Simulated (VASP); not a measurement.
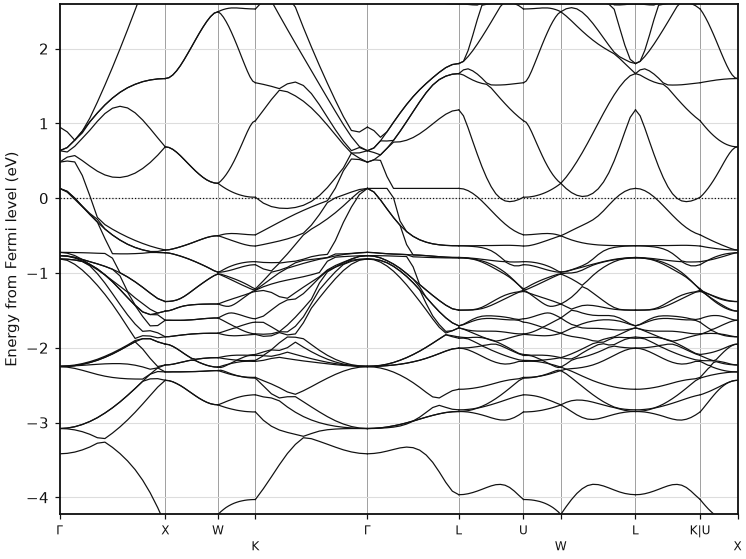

Band structure. Energies are counted from the Fermi level.

> Which Bravais lattice do the labels of the path belong to?

A face-centred cubic lattice: the path Γ–X–W–K–Γ–L–U–W–L–K|U–X runs through the special points of its Brillouin zone.

The VASP input:

POSCAR:
```
CaNi2
1.0
    0.0000000000      3.5626648874      3.5626648874
    3.5626648874      0.0000000000      3.5626648874
    3.5626648874      3.5626648874      0.0000000000
Ni Ca
4 2
Direct
    0.1250000000      0.1250000000      0.6250000000
    0.1250000000      0.6250000000      0.1250000000
    0.6250000000      0.1250000000      0.1250000000
    0.1250000000      0.1250000000      0.1250000000
    0.7500000000      0.7500000000      0.7500000000
    0.5000000000      0.5000000000      0.5000000000
```

INCAR.step1:
```
SYSTEM = CaNi2
PREC = Accurate
ENCUT = 520
EDIFF = 1E-6
ISMEAR = -1
SIGMA = 0.05
LREAL = .False.
LASPH = .True.
NELM = 150
ALGO = Normal
ISIF = 2
LWAVE = .False.
LCHARG = .True.
ISPIN = 2
MAGMOM = 1 1 1 1 0 0
LORBIT = 11
LMAXMIX = 4
GGA = 91
```

KPOINTS.step1:
```
Automatic mesh
0
Gamma
  7 7 7
  0 0 0
```

INCAR.step2:
```
SYSTEM = CaNi2
PREC = Accurate
ENCUT = 520
EDIFF = 1E-6
ISMEAR = 0
SIGMA = 0.05
LREAL = .False.
LASPH = .True.
NELM = 150
ALGO = Normal
ISIF = 2
LWAVE = .False.
LCHARG = .False.
ISPIN = 2
MAGMOM = 1 1 1 1 0 0
LORBIT = 11
LMAXMIX = 4
GGA = 91
ICHARG = 11
```

KPOINTS.step2:
```
path GXWKGLUWLK,UX
15
line-mode
reciprocal
 0.0000000000  0.0000000000  0.0000000000  G
 0.5000000000  0.0000000000  0.5000000000  X

 0.5000000000  0.0000000000  0.5000000000  X
 0.5000000000  0.2500000000  0.7500000000  W

 0.5000000000  0.2500000000  0.7500000000  W
 0.3750000000  0.3750000000  0.7500000000  K

 0.3750000000  0.3750000000  0.7500000000  K
 0.0000000000  0.0000000000  0.0000000000  G

 0.0000000000  0.0000000000  0.0000000000  G
 0.5000000000  0.5000000000  0.5000000000  L

 0.5000000000  0.5000000000  0.5000000000  L
 0.6250000000  0.2500000000  0.6250000000  U

 0.6250000000  0.2500000000  0.6250000000  U
 0.5000000000  0.2500000000  0.7500000000  W

 0.5000000000  0.2500000000  0.7500000000  W
 0.5000000000  0.5000000000  0.5000000000  L

 0.5000000000  0.5000000000  0.5000000000  L
 0.3750000000  0.3750000000  0.7500000000  K

 0.6250000000  0.2500000000  0.6250000000  U
 0.5000000000  0.0000000000  0.5000000000  X
```

System: CaNi₂, space group Fd-3m (No. 227), 6 atoms in the primitive cell.

Method: PW91, VASP PAW PBE potentials, release 64 (Ni, Ca_sv), collinear spin, ferromagnetic start that ends with little or no moment, no spin-orbit coupling, 7×7×7 k mesh, 520 eV cutoff, Fermi-Dirac smearing of 0.05 eV (VASP 6.6.1).

> Does this material conduct, going by its bands?

A metal: 5 bands cross the Fermi level along this path.

> Which levels at Γ lie nearest to the Fermi level?

At Γ the nearest levels lie 0.72 eV below and 0.13 eV above the Fermi level.

The PAW data sets were made with another functional. The cell is a database's computed one.

The PW91 band structure behind this (6 atoms in its input) took 11 min of wall time on one MPI rank of AMD EPYC 9R45 (Zen 5). The command was `mpirun -np 1 vasp_std > vasp.out`. The host was shared with other jobs, which can slow a run.
